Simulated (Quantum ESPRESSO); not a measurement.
# The O K absorption edge of HfPbO₃

HfPbO₃, cubic, space group Pm3̄m (No. 221); a = 4.155 Å. The absorbing O atom has two Hf at 2.08 Å as nearest neighbours. The O K edge was computed with LDA in Quantum ESPRESSO's XSpectra, from dipole transitions into the empty bands. One of the 10 atoms of the repeated cell carries a full core hole. Each line is drawn as a Lorentzian of 0.4 eV half width that widens to 1.75 eV at 25 eV.

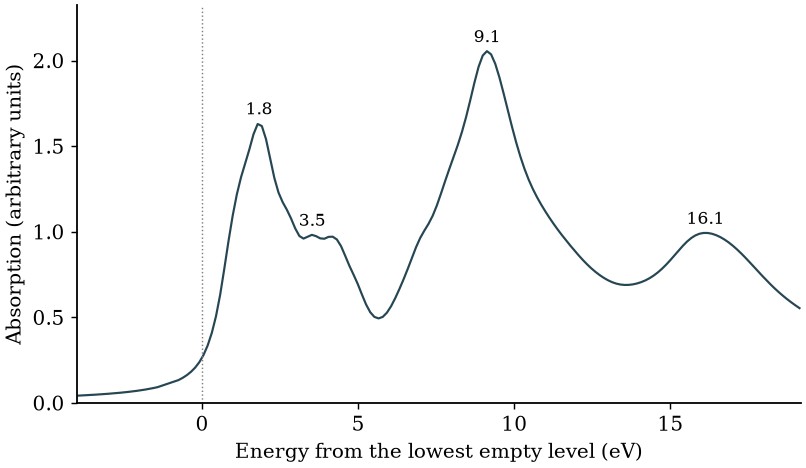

The dipole rule lets the 1s electron go into empty p states of the O atom alone. The curve peaks 9.1 eV above the lowest empty level, with others at 1.8 eV, 3.5 eV and 16.1 eV (79 %, 48 % and 48 % of its height). Half of the greatest height is reached at 0.9 eV. With holes 5.9 Å apart the shape may not be converged with the size of the cell. The cell comes from a calculation, not from diffraction.

Run times and hardware (LDA, HfPbO3, cutoff 50 Ry), all on 4 MPI ranks of Intel Xeon Platinum 8375C at 2.90GHz (Ice Lake), shared host:

| program | run | atoms | k-mesh | core hole | wall time |
| --- | --- | --- | --- | --- | --- |
| Quantum ESPRESSO's pw.x | SCF | 5 | 7×7×7 | – | 17 s |
| Quantum ESPRESSO's pw.x | SCF | 10 | 4×4×4 | FCH | 42 s |
| Quantum ESPRESSO's xspectra.x | absorption spectrum | 10 | 6×6×6 | FCH | 3.3 min |

Each time is that of one step. Some steps read the files of earlier runs, which need not all be listed here.

[This study's Quantum ESPRESSO runs used version 7.5.]
